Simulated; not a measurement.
# CaPd: elastic constants

Aim: the elastic tensor from the stress of slightly strained cells, and the moduli that follow. Runs: cell and atoms relaxed (PAW); reference run (PAW); cell relaxed at 10 GPa (PAW); at 10 GPa (PAW).

Method: DFT r²SCAN, frozen-core PAW, scalar-relativistic unless said.

## (1) Starting point

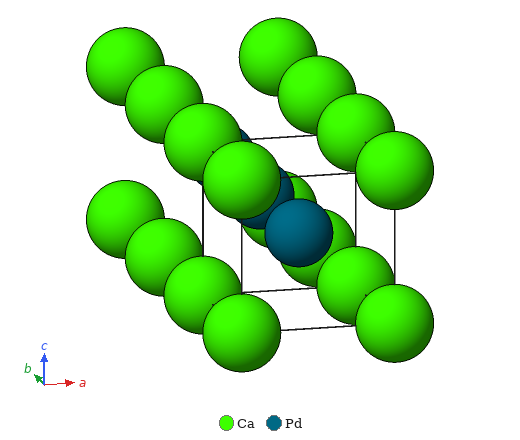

The starting structure, seen slightly off an axis (calcium green, palladium blue). 1×3×1 cells are drawn. Atoms on the faces are drawn again on the opposite ones.

As a file:

```
Ca Pd
1.0
     3.50569    0.00000    0.00000
     0.00000    3.50569    0.00000
     0.00000    0.00000    3.50569
Ca Pd
1 1
Direct
  0.00000 0.00000 0.00000
  0.50000 0.50000 0.50000
```

Cartesian axes are those of the input's lattice vectors. The structure goes back to a database entry.

## (2) Cell and atoms relaxed, PAW

File input.yaml:

```yaml
crystal:
  lattice:
    - [3.50568548, 0.0, 0.0]
    - [0.0, 3.50568548, 0.0]
    - [0.0, 0.0, 3.50568548]
  atoms:
    - { symbol: Ca, position: [0.0, 0.0, 0.0] }
    - { symbol: Pd, position: [0.5, 0.5, 0.5] }
kpoints:
  mp_grid: { grid: [12, 12, 12] }
scf:
  occupations: { method: fermi_dirac, width: 0.08 }
hamiltonian:
  xc: r2scan
  pseudopotentials: { kind: paw }
relax:
  f_tol: 0.002
  max_steps: 80
  cell: {}
output:
  forces: true
  stress: true
```

The run is started by

```sh
> dft run input.yaml --threads 1 --pin off --max-ram 2560MiB --backend cpu --events-out ev --progress --plain --runs-dir out
```

Standard output, cut to the lines that bear on the results:

```text
[...]
Pseudopotentials: kind: paw
Pseudopotential: Ca, paw, valence charge 10, recommended cutoff 500 eV (meta_gga), Ca.paw
Pseudopotential: Pd, paw, valence charge 18, recommended cutoff 500 eV (meta_gga), Pd.paw
Functional definition: r2SCAN
[...]
Crystal: 2 atoms, lattice volume = 43.084 Å³
Basis set: ecut = 500 eV, 1045 PW (Γ), exchange–correlation on 108×108×108 points (64 copies of the dense FFT grid, shifted against one another)
Bands: 18, of which v1, the nominal top of the filled ones, is band 14 counted from 1 (13 counted from 0)
Symmetry: 48 space group operations
Space group: Pm-3m (ITA 221), of the structure as read, at distance tolerance 3.5e-5 Å
k-points: 84 of 1728
[...]
SCF iter   1: F=—  HF=-8808.697130 eV  |F-HF|=—  |Δ(HF+E_count)|=         —  Δρ=1.24e-2  dr2=1.00e-1  dr2_τ=1.89e-2  ethr=1.77e-3  ⟨swp⟩=6.4  Hψ=8275  notcnv=0
[...]
relax step   1: F+E_penalty+E_count = -8808.75380877 eV  Δ(F+E_penalty+E_count) = +0.000e0 eV  max|allowed force component| = 9.230e-29 eV/Å  Δτ_max = 0.0000 Å  P = -0.087 GPa  Ω = 43.084 Å³  (7 SCF iters, dr2 threshold 1.00e-7 eV, accepted)
[...]
relax step   2: F+E_penalty+E_count = -8808.75387636 eV  Δ(F+E_penalty+E_count) = -6.759e-5 eV  max|allowed force component| = 1.159e-29 eV/Å  Δτ_max = 0.0000 Å  P = +0.032 GPa  Ω = 43.001 Å³  energy of the carried Pulay correction = +5.315e-5 eV  (6 SCF iters, dr2 threshold 1.91e-8 eV, accepted)
[...]
relax step   3: F+E_penalty+E_count = -8808.75382923 eV  Δ(F+E_penalty+E_count) = +4.714e-5 eV  max|allowed force component| = 1.269e-29 eV/Å  Δτ_max = 0.0000 Å  P = +0.031 GPa  Ω = 43.001 Å³  stress off target by 3.13e-2 GPa  SCF on the basis re-selected at this cell (its energy is not [...]
SCF converged after 6 iterations
Free energy (F): -8808.753829 eV
[...]
E sigma→0 (E₀):  -8808.747157 eV
Entropy (-TS):   -0.013343 eV (-6.672 meV/atom)
Fermi energy:    11.796414 eV
[...]
--- Forces (eV/Å), atoms counted from 1 ---
  atom   1  Ca    -0.00000000     0.00000000    -0.00000000
  atom   2  Pd     0.00000000     0.00000000     0.00000000
[...]
--- Stress (GPa, compression-positive) ---
        0.031348       0.000000      -0.000000
        0.000000       0.031348      -0.000000
       -0.000000      -0.000000       0.031348
  P = ⅓ Tr σ = 0.0313 GPa (0.313 kbar)
--- Relaxed structure (2 steps of the walk, 2 accepted, 1 SCFs on fresh bases) ---
  F+E_penalty+E_count = -8808.75382923 eV   max|allowed force component| = 1.269e-29 eV/Å   (the final SCF, on the basis selected at the relaxed cell)
  cell:  # Å, volume = 43.0012 Å³
    - [3.5034297533259657, -8.526252357964325e-36, -8.024708101613482e-36]
    - [-8.526252357964325e-36, 3.5034297533259657, -4.012354050806741e-36]
    - [-8.024708101613482e-36, -4.012354050806741e-36, 3.5034297533259657]
  atoms:
    - { symbol: Ca, position: [-1.9456970470640907e-35, -5.7226383737179146e-36, 1.144527674743583e-36] }
    - { symbol: Pd, position: [0.5, 0.5, 0.5] }
```

Wall time 14 s (1 thread of Intel Xeon Platinum 8488C (Sapphire Rapids), shared host); peak memory 0.51 GiB.

Step by step:

| step | energy from step 1 (eV/cell) | largest force component (eV/Å) | pressure (GPa) | volume (Å³) |
| --- | --- | --- | --- | --- |
| 1 | 0.0000 | 0.0000 | -0.09 | 43.08 |
| 2 | -0.0001 | 0.0000 | 0.03 | 43.00 |
| 3 | 0.0000 | 0.0000 | 0.03 | 43.00 |

Step 1 is the start. Step 3 repeats the geometry before on a plane-wave basis chosen anew for that cell, so the energy can jump there without any move; the table keeps such jumps.

| input's cell | before | after | change |
| --- | --- | --- | --- |
| a (Å) | 3.506 | 3.503 | -0.1 % |
| b (Å) | 3.506 | 3.503 | -0.1 % |
| c (Å) | 3.506 | 3.503 | -0.1 % |
| volume (Å³/atom) | 21.54 | 21.50 | -0.2 % |

## (3) Reference run, PAW

File input.yaml:

```yaml
crystal:
  lattice:
    - [3.50342975333, 0.0, 0.0]
    - [0.0, 3.50342975333, 0.0]
    - [0.0, 0.0, 3.50342975333]
  atoms:
    - { symbol: Ca, position: [0.0, 0.0, 0.0] }
    - { symbol: Pd, position: [0.5, 0.5, 0.5] }
kpoints:
  mp_grid: { grid: [12, 12, 12] }
scf:
  occupations: { method: fermi_dirac, width: 0.08 }
hamiltonian:
  xc: r2scan
  pseudopotentials: { kind: paw }
elastic:
  mode: relaxed_ion
  stencil: four_point
  amplitude: 0.005
```

The run is started by

```sh
> dft run input.yaml --threads 1 --pin off --max-ram 2560MiB --backend cpu --events-out ev --progress --plain --runs-dir out
```

Standard output:

```text
Engine: dft
[... 4 set-up lines as earlier in the session ...]
  parameter k0 = 0.174
  parameter k1 = 0.065
  parameter a1 = 4.9479
  exchange = r2scan_x(k0 = k0, k1 = k1, a1 = a1)
  correlation = r2scan_c
Crystal: 2 atoms, lattice volume = 43.001 Å³
Basis set: ecut = 500 eV, 1045 PW (Γ), exchange–correlation on 108×108×108 points (64 copies of the dense FFT grid, shifted against one another)
Bands: 18, of which v1, the nominal top of the filled ones, is band 14 counted from 1 (13 counted from 0)
[... 2 set-up lines as earlier in the session ...]
k-points: 84 of 1728
Non-local potential: Ca, projectors of the file, l = 0: 3, l = 1: 2, l = 2: 2
Non-local potential: Pd, projectors of the file, l = 0: 2, l = 1: 2, l = 2: 2, l = 3: 1
PAW form: soft (Blöchl's): semilocal exchange-correlation on the pseudo side does not see the compensation charge
PAW frozen core: Ca, regenerated for the run's functional (the file was generated under x = pbe(κ = 0.804, μ = 0.2195149727645171), c = pbe(β = 0.06672455060314922))
PAW frozen core: Pd, regenerated for the run's functional (the file was generated under x = pbe(κ = 0.804, μ = 0.2195149727645171), c = pbe(β = 0.06672455060314922))
PAW one-centre angular grid: Ca, 302 points (default); XC on 160 Gauss nodes
PAW one-centre angular grid: Pd, 590 points (default); XC on 160 Gauss nodes
Initial density: superposition of atomic densities (neutral atoms: chi_scale 0, normalization atom), corrected by the library's trained network
Initial wavefunctions: pseudopotential atomic-orbital guess
Functional: x = r2scan, c = r2scan; τ floored in thin density (d = 2e-4 eV/Å³)
SCF iter   1: F=—  HF=-8808.696928 eV  |F-HF|=—  |Δ(HF+E_count)|=         —  Δρ=1.24e-2  dr2=9.99e-2  dr2_τ=1.90e-2  ethr=1.77e-3  ⟨swp⟩=6.4  Hψ=8285  notcnv=0
preconditioner: auto → Kerker (q_TF=auto, 2.540 Å⁻¹)  [metal: Δε(μ)=0.020 eV  Ē_g=12.493 eV  σ=0.080 eV  W_gap=0.06  n_scr=18 (ndim 8)  ℏωp=24.0 eV  f_vac=0.000  D(μ)=0.63/eV (n_scr^D=0)]
SCF iter   2: F=—  HF=-8808.756168 eV  |F-HF|=—  |Δ(HF+E_count)|=   5.92e-2  Δρ=6.23e-3  dr2=1.23e-2  dr2_τ=1.87e-3  ethr=3.57e-4  ⟨swp⟩=2.3  Hψ=2816  notcnv=0
SCF iter   3: F=—  HF=-8808.754656 eV  |F-HF|=—  |Δ(HF+E_count)|=   1.51e-3  Δρ=2.83e-3  dr2=6.42e-3  dr2_τ=1.58e-4  ethr=4.40e-5  ⟨swp⟩=2.0  Hψ=2683  notcnv=0
SCF iter   4: F=—  HF=-8808.753689 eV  |F-HF|=—  |Δ(HF+E_count)|=   9.68e-4  Δρ=9.21e-4  dr2=3.95e-4  dr2_τ=3.67e-5  ethr=2.29e-5  ⟨swp⟩=2.5  Hψ=2405  notcnv=0
SCF iter   5: F=—  HF=-8808.753807 eV  |F-HF|=—  |Δ(HF+E_count)|=   1.18e-4  Δρ=3.51e-4  dr2=5.20e-5  dr2_τ=1.55e-6  ethr=1.41e-6  ⟨swp⟩=2.8  Hψ=2305  notcnv=0
SCF iter   6: F=—  HF=-8808.753826 eV  |F-HF|=—  |Δ(HF+E_count)|=   1.93e-5  Δρ=8.61e-5  dr2=3.11e-6  dr2_τ=2.14e-7  ethr=1.86e-7  ⟨swp⟩=2.3  Hψ=2543  notcnv=0
SCF iter   7: F=—  HF=-8808.753829 eV  |F-HF|=—  |Δ(HF+E_count)|=   3.26e-6  Δρ=1.53e-5  dr2=5.68e-8  dr2_τ=4.91e-9  ethr=1.11e-8  ⟨swp⟩=2.0  Hψ=2080  notcnv=0
SCF iter   8: F=—  HF=-8808.753829 eV  |F-HF|=—  |Δ(HF+E_count)|=   1.23e-7  Δρ=3.56e-6  dr2=3.60e-9  dr2_τ=1.88e-10  ethr=2.03e-10  ⟨swp⟩=2.4  Hψ=2461  notcnv=0
SCF iter   9: F=—  HF=-8808.753829 eV  |F-HF|=—  |Δ(HF+E_count)|=   1.22e-8  Δρ=4.41e-7  dr2=7.85e-11  dr2_τ=4.41e-12  ethr=1.29e-11  ⟨swp⟩=2.0  Hψ=2301  notcnv=0
SCF iter  10: F=—  HF=-8808.753829 eV  |F-HF|=—  |Δ(HF+E_count)|=  1.13e-10  Δρ=9.12e-8  dr2=4.26e-12  dr2_τ=1.62e-13  ethr=2.80e-13 (applied; sched 1.00e-12)  ⟨swp⟩=2.2  Hψ=2297  notcnv=0
[... 1 line left out ...]
the search or the solves at the SCF's close seem to have found levels that the self-consistency loop had missed (the run counts 1). By its estimate they hold under 1e-12 electrons; where the run keeps them, the occupations were computed again with them
SCF 1 converged in 11 iterations: F = -8808.753829 eV  dr2 = 3.43e-14
Initial density: handed on by an earlier stage of this run
Initial wavefunctions: those handed on with the density
[... 2 lines left out ...]
preconditioner: auto → Kerker (q_TF=auto, 2.540 Å⁻¹)  [metal: Δε(μ)=0.044 eV  Ē_g=12.432 eV  σ=0.080 eV  W_gap=0.14  n_scr=18 (ndim 8)  ℏωp=24.0 eV  f_vac=0.000  D(μ)=0.65/eV (n_scr^D=0)]
[... 1 line left out ...]
SCF 2 converged in 2 iterations: F = -8808.753829 eV  dr2 = 1.82e-14
Crystal: 2 atoms, lattice volume = 42.571 Å³
Symmetry: 16 space group operations
k-points: 196 of 1728
[... 2 lines left out ...]
preconditioner: auto → Kerker (q_TF=auto, 2.544 Å⁻¹)  [metal: Δε(μ)=0.014 eV  Ē_g=12.449 eV  σ=0.080 eV  W_gap=0.04  n_scr=10 (ndim 8)  ℏωp=24.1 eV  f_vac=0.000  D(μ)=0.66/eV (n_scr^D=0)]
[... 11 lines left out ...]
SCF 3 converged in 12 iterations: F = -8808.752483 eV  dr2 = 1.35e-14
Crystal: 2 atoms, lattice volume = 43.431 Å³
Basis set: ecut = 500 eV, 1093 PW (Γ), exchange–correlation on 108×108×108 points (64 copies of the dense FFT grid, shifted against one another)
[... 2 lines left out ...]
preconditioner: auto → Kerker (q_TF=auto, 2.536 Å⁻¹)  [metal: Δε(μ)=0.020 eV  Ē_g=12.409 eV  σ=0.080 eV  W_gap=0.06  n_scr=14 (ndim 8)  ℏωp=23.9 eV  f_vac=0.000  D(μ)=0.65/eV (n_scr^D=0)]
[... 9 lines left out ...]
SCF 4 converged in 10 iterations: F = -8808.752658 eV  dr2 = 7.68e-15
Crystal: 2 atoms, lattice volume = 43.216 Å³
Basis set: ecut = 500 eV, 1069 PW (Γ), exchange–correlation on 108×108×108 points (64 copies of the dense FFT grid, shifted against one another)
[... 1 line left out ...]
preconditioner: auto → Kerker (q_TF=auto, 2.538 Å⁻¹)  [metal: Δε(μ)=0.011 eV  Ē_g=12.422 eV  σ=0.080 eV  W_gap=0.03  n_scr=18 (ndim 8)  ℏωp=24.0 eV  f_vac=0.000  D(μ)=0.65/eV (n_scr^D=0)]
[... 5 lines left out ...]
SCF 5 converged in 6 iterations: F = -8808.753556 eV  dr2 = 4.87e-14
Crystal: 2 atoms, lattice volume = 42.786 Å³
[... 1 line left out ...]
preconditioner: auto → Kerker (q_TF=auto, 2.542 Å⁻¹)  [metal: Δε(μ)=0.016 eV  Ē_g=12.449 eV  σ=0.080 eV  W_gap=0.05  n_scr=10 (ndim 8)  ℏωp=24.1 eV  f_vac=0.000  D(μ)=0.65/eV (n_scr^D=0)]
[... 5 lines left out ...]
SCF 6 converged in 6 iterations: F = -8808.753469 eV  dr2 = 5.46e-14
Crystal: 2 atoms, lattice volume = 43.000 Å³
Symmetry: 8 space group operations
k-points: 301 of 1728
[... 2 lines left out ...]
preconditioner: auto → Kerker (q_TF=auto, 2.540 Å⁻¹)  [metal: Δε(μ)=0.036 eV  Ē_g=12.432 eV  σ=0.080 eV  W_gap=0.11  n_scr=16 (ndim 8)  ℏωp=24.0 eV  f_vac=0.000  D(μ)=0.65/eV (n_scr^D=0)]
[... 10 lines left out ...]
SCF 7 converged in 11 iterations: F = -8808.753460 eV  dr2 = 1.28e-14
[... 2 lines left out ...]
preconditioner: auto → Kerker (q_TF=auto, 2.540 Å⁻¹)  [metal: Δε(μ)=0.029 eV  Ē_g=12.432 eV  σ=0.080 eV  W_gap=0.09  n_scr=16 (ndim 8)  ℏωp=24.0 eV  f_vac=0.000  D(μ)=0.65/eV (n_scr^D=0)]
[... 4 lines left out ...]
SCF iter   6: F=—  HF=-8808.753460 eV  |F-HF|=—  |Δ(HF+E_count)|=  3.47e-10  Δρ=4.54e-7  dr2=9.95e-11  dr2_τ=3.32e-12  ethr=3.25e-12  ⟨swp⟩=2.1  Hψ=6594  notcnv=0
SCF iter   7: F=—  HF=-8808.753460 eV  |F-HF|=—  |Δ(HF+E_count)|=  2.73e-11  Δρ=9.41e-8  dr2=4.17e-12  dr2_τ=2.64e-13  ethr=3.55e-13 (applied; sched 1.00e-12)  ⟨swp⟩=2.1  Hψ=7213  notcnv=0
SCF iter   8: F=—  HF=-8808.753460 eV  |F-HF|=—  |Δ(HF+E_count)|=    0.00e0  Δρ=3.44e-8  dr2=5.69e-13  dr2_τ=2.25e-14  ethr=1.49e-14 (applied; sched 1.00e-12)  ⟨swp⟩=2.2  Hψ=7509  notcnv=0
SCF iter   9: F=-8808.753460 eV  HF=-8808.753460 eV  |F-HF|=1.82e-12  |Δ(HF+E_count)|=  1.82e-12  Δρ=3.20e-9  dr2=3.54e-15  dr2_τ=3.45e-16  ethr=1.00e-12  ⟨swp⟩=2.8  Hψ=19253  notcnv=0
SCF 8 converged in 9 iterations: F = -8808.753460 eV  dr2 = 3.54e-15
Basis set: ecut = 500 eV, 1049 PW (Γ), exchange–correlation on 108×108×108 points (64 copies of the dense FFT grid, shifted against one another)
SCF iter   1: F=—  HF=-8808.753736 eV  |F-HF|=—  |Δ(HF+E_count)|=         —  Δρ=2.81e-6  dr2=6.44e-11  dr2_τ=5.77e-11  ethr=1.00e-12  ⟨swp⟩=9.4  Hψ=41335  notcnv=0
preconditioner: auto → Kerker (q_TF=auto, 2.540 Å⁻¹)  [metal: Δε(μ)=0.037 eV  Ē_g=12.432 eV  σ=0.080 eV  W_gap=0.11  n_scr=16 (ndim 8)  ℏωp=24.0 eV  f_vac=0.000  D(μ)=0.65/eV (n_scr^D=0)]
SCF iter   2: F=—  HF=-8808.753736 eV  |F-HF|=—  |Δ(HF+E_count)|=   3.52e-8  Δρ=1.42e-6  dr2=1.67e-11  dr2_τ=3.04e-10  ethr=2.30e-13 (applied; sched 1.00e-12)  ⟨swp⟩=2.0  Hψ=10887  notcnv=0
SCF iter   3: F=-8808.753736 eV  HF=-8808.753736 eV  |F-HF|=3.64e-12  |Δ(HF+E_count)|=   1.34e-8  Δρ=2.27e-8  dr2=5.82e-14  dr2_τ=5.37e-14  ethr=1.00e-12  ⟨swp⟩=3.0  Hψ=23355  notcnv=0
SCF 9 converged in 3 iterations: F = -8808.753736 eV  dr2 = 5.82e-14
SCF iter   1: F=—  HF=-8808.753736 eV  |F-HF|=—  |Δ(HF+E_count)|=         —  Δρ=2.81e-6  dr2=6.44e-11  dr2_τ=5.76e-11  ethr=1.00e-12  ⟨swp⟩=9.6  Hψ=42125  notcnv=0
SCF iter   2: F=—  HF=-8808.753736 eV  |F-HF|=—  |Δ(HF+E_count)|=   3.52e-8  Δρ=1.42e-6  dr2=1.67e-11  dr2_τ=3.04e-10  ethr=2.30e-13 (applied; sched 1.00e-12)  ⟨swp⟩=2.0  Hψ=10887  notcnv=0
SCF iter   3: F=-8808.753736 eV  HF=-8808.753736 eV  |F-HF|=0.00e0  |Δ(HF+E_count)|=   1.34e-8  Δρ=2.31e-8  dr2=6.78e-14  dr2_τ=5.44e-14  ethr=1.00e-12  ⟨swp⟩=3.0  Hψ=23350  notcnv=0
SCF 10 converged in 3 iterations: F = -8808.753736 eV  dr2 = 6.78e-14
SCF converged after 2 iterations
Free energy (F): -8808.753829 eV
Harris-Foulkes:  -8808.753829 eV  (|F-HF|=0.00e0)
Internal energy: -8808.740486 eV  (E = F + TS)
E sigma→0 (E₀):  -8808.747157 eV
Entropy (-TS):   -0.013343 eV (-6.672 meV/atom)
Fermi energy:    11.796415 eV
--- Per-component energies (eV) ---
  E_band       = -400.324336
  E_kinetic    = 797.339921
  E_local      = -3103.504068  (includes V_loc(G=0)·N_el)
  E_nonlocal   = 280.481530
  E_hartree    = 1217.581527
  E_xc         = -297.455211
  E_vxc        = -428.058137  (∫ρ·V_xc dr)
  E_paw        = -4636.928350  (= ΣΔE_a)
  E_vpaw       = -411.321364  (= ΣTr[D̂ρ^β])
  E_aug_tail   = 0.000106  (compensation charges beyond the density's cutoff)
  E_vtau       = 29.574626  (kinetic-family band-sum trace: ∫τ·v_τ [+ j·A + Jᵃ·Aᵃ] dr)
  E_ewald      = -3065.583190
  E_core_change = -0.672752  (= ΣΔE_core)
  E_smearing   = -0.013343  (= −TS)
  E_closure    = -0.000000  (closes the sum)
  Σ components = -8808.753829   (vs F -8808.753829, Δ=0.00e0)
--- Forces (eV/Å), atoms counted from 1 ---
  atom   1  Ca     0.00000000     0.00000000     0.00000000
  atom   2  Pd     0.00000000     0.00000000    -0.00000000
  max |Σ_I F_I| component: 4.58e-29 eV/Å
--- Stress (GPa, compression-positive) ---
        0.031351       0.000000       0.000000
        0.000000       0.031351       0.000000
        0.000000       0.000000       0.031351
  P = ⅓ Tr σ = 0.0314 GPa (0.314 kbar)
--- Band table (eV; the first three rows and the last of 84) ---
  k-point 0: bands = ["-74.5581", "-39.4685", "-39.4685", "-39.4685", "-30.5497", "-10.6077", "-10.6077", "-10.6077", "6.3982", "8.2606", "8.2606", "9.6420", "9.6420", "9.6420", "15.0901", "15.0901", "17.8918", "17.8918"]
  k-point 1: bands = ["-74.5580", "-39.4695", "-39.4684", "-39.4684", "-30.5482", "-10.6250", "-10.6066", "-10.6066", "6.5086", "8.2864", "8.3138", "9.6232", "9.6232", "9.6509", "15.0444", "15.0559", "17.5313", "17.5313"]
  k-point 2: bands = ["-74.5579", "-39.4723", "-39.4682", "-39.4682", "-30.5443", "-10.6720", "-10.6036", "-10.6036", "6.8284", "8.3588", "8.4682", "9.5728", "9.5728", "9.6757", "14.8520", "14.9172", "16.9129", "16.9129"]
  k-point 83: bands = ["-74.5564", "-39.4807", "-39.4807", "-39.4807", "-30.4913", "-10.7918", "-10.7918", "-10.7918", "8.8074", "8.8074", "8.8074", "10.3079", "10.3079", "12.2961", "12.2961", "12.2961", "16.6624", "18.5178"]
--- Elastic constants: 2 strain directions × 4 members + reference (group order 48) ---
  dense FFT box of the reference and of every strained cell: 27×27×27
  strains applied: 11, 23; error gains: componentwise 1.00 (the most a stress slope's error grows in a printed constant), spectral 1.73 (1 for all six strains in a standard setting)
  C = ∂σ_k/∂η_j (tension-positive GPa; Voigt order 11 22 33 23 13 12):
        93.560     45.811     45.811     -0.000     -0.000     -0.000
        45.811     93.560     45.811     -0.000     -0.000     -0.000
        45.811     45.811     93.560     -0.000     -0.000     -0.000
        -0.000     -0.000      0.000     27.406     -0.000      0.000
         0.000      0.000     -0.000      0.000     27.406     -0.000
        -0.000      0.000     -0.000      0.000      0.000     27.406
  reference stress σ⁰ (GPa):     -0.031     -0.031     -0.031     -0.000     -0.000     -0.000
  C* (energy form; C + prestress term) asymmetry max|C*_kj − C*_jk| = 7.105e-15 GPa — a small one proves nothing (zero by symmetry where the batch's group is 432, −43m or m−3m); a large one is finite-difference/SCF noise where every solve meets its electron count
  moduli (Voigt/Reuss/Hill, GPa): K = 61.73/61.73/61.73   G = 25.99/25.88/25.93   E = 68.25   ν = 0.316
  mechanically stable: yes (min eigenvalue of sym C = 27.41 GPa)
  strain η (Voigt 11):  stress-route row diagonal C_11 = 93.56 GPa, energy-path curvature d²(F+E_count+ΔE)/dδ²/Ω₀ = 93.55 GPa
    cells at ±δ against ±2δ: C11 93.53 and 93.42 GPa, apart by 0.11 % of the column's largest entry
         δ    σ_11 (GPa)             F (eV)   n_scf  n_hpsi   n_pw
    -1.000e-2      -0.9709       -8808.7524834      12   86515   1100   relax 0 steps, max|allowed force component| 2.52e-29 eV/Å
    -5.000e-3      -0.5003       -8808.7534692       6   66704   1108   relax 0 steps, max|allowed force component| 1.92e-29 eV/Å
     5.000e-3       0.4350       -8808.7535557       6   66017   1112   relax 0 steps, max|allowed force component| 5.05e-29 eV/Å
     1.000e-2       0.8975       -8808.7526582      10   74542   1126   relax 0 steps, max|allowed force component| 3.25e-28 eV/Å
  strain η (Voigt 23):  stress-route row diagonal C_44 = 27.41 GPa, energy-path curvature d²(F+E_count+ΔE)/dδ²/Ω₀ = 27.43 GPa
    cells at ±δ against ±2δ: C44 27.41 and 27.41 GPa, apart by 0.00 % of the column's largest entry
         δ    σ_23 (GPa)             F (eV)   n_scf  n_hpsi   n_pw
    -1.000e-2      -0.2741       -8808.7534598      11  120284   1108   relax 0 steps, max|allowed force component| 5.21e-29 eV/Å
    -5.000e-3      -0.1370       -8808.7537360       3   80594   1108   relax 0 steps, max|allowed force component| 1.97e-28 eV/Å
     5.000e-3       0.1370       -8808.7537360       3   79807   1108   relax 0 steps, max|allowed force component| 5.01e-29 eV/Å
     1.000e-2       0.2741       -8808.7534598       9  107680   1108   relax 0 steps, max|allowed force component| 2.52e-29 eV/Å
```

Run time: 2 min. Hardware: 1 thread of Intel Xeon Platinum 8488C (Sapphire Rapids), shared host; peak memory 0.66 GiB.

C in GPa (Voigt order xx, yy, zz, yz, xz, xy):

```
93.6 45.8 45.8  0.0  0.0  0.0
45.8 93.6 45.8  0.0  0.0  0.0
45.8 45.8 93.6  0.0  0.0  0.0
 0.0  0.0  0.0 27.4  0.0  0.0
 0.0  0.0  0.0  0.0 27.4  0.0
 0.0  0.0  0.0  0.0  0.0 27.4
```

## (4) Cell relaxed at 10 GPa, PAW

input.yaml, as its differences from that of step 3:

```diff
@@ -15,5 +15,12 @@
   pseudopotentials: { kind: paw }
-elastic:
-  mode: relaxed_ion
-  stencil: four_point
-  amplitude: 0.005
+relax:
+  f_tol: 0.002
+  max_steps: 80
+  cell: { p_target: 10 }
+output:
+  forces: true
+  stress: true
+  write_density: true
+  write_potential: true
+  elf: true
+  volumetric_format: npy
```

The run is started by

```sh
> dft run input.yaml --threads 1 --pin off --max-ram 2560MiB --backend cpu --events-out ev --progress --plain --runs-dir out
```

Standard output, cut to the lines that bear on the results:

```text
[...]
[... 4 set-up lines as earlier in the session ...]
[...]
Crystal: 2 atoms, lattice volume = 43.001 Å³
Basis set: ecut = 500 eV, 1045 PW (Γ), exchange–correlation on 108×108×108 points (64 copies of the dense FFT grid, shifted against one another)
Bands: 18, of which v1, the nominal top of the filled ones, is band 14 counted from 1 (13 counted from 0)
[... 2 set-up lines as earlier in the session ...]
k-points: 84 of 1728
[...]
SCF iter   1: F=—  HF=-8808.696928 eV  |F-HF|=—  |Δ(HF+E_count)|=         —  Δρ=1.24e-2  dr2=9.99e-2  dr2_τ=1.90e-2  ethr=1.77e-3  ⟨swp⟩=6.4  Hψ=8285  notcnv=0
[...]
relax step   1: F+E_penalty+E_count = -8808.75382919 eV  Δ(F+E_penalty+E_count) = +0.000e0 eV  max|allowed force component| = 3.182e-29 eV/Å  Δτ_max = 0.0000 Å  P = +0.031 GPa  Ω = 43.001 Å³  (7 SCF iters, dr2 threshold 1.00e-7 eV, accepted)
[...]
relax step   3: F+E_penalty+E_count = -8808.62894003 eV  Δ(F+E_penalty+E_count) = -8.295e-2 eV  max|allowed force component| = 8.152e-30 eV/Å  Δτ_max = 0.0000 Å  P = +9.491 GPa  Ω = 38.217 Å³  energy of the carried Pulay correction = +3.242e-3 eV  (7 SCF iters, dr2 threshold 2.00e-7 eV, accepted)
[...]
relax step   4: F+E_penalty+E_count = -8808.61790380 eV  Δ(F+E_penalty+E_count) = +1.104e-2 eV  max|allowed force component| = 7.461e-30 eV/Å  Δτ_max = 0.0000 Å  P = +9.981 GPa  Ω = 38.034 Å³  energy of the carried Pulay correction = +3.374e-3 eV  (6 SCF iters, dr2 threshold 2.00e-7 eV, accepted)
[...]
SCF iter   2: F=—  HF=-8808.615249 eV  |F-HF|=—  |Δ(HF+E_count)|=   2.00e-5  Δρ=1.85e-4  dr2=2.24e-6  dr2_τ=1.99e-6  ethr=2.33e-8  ⟨swp⟩=2.0  Hψ=2695  notcnv=0
```

(Continued in part 2 of 2.)
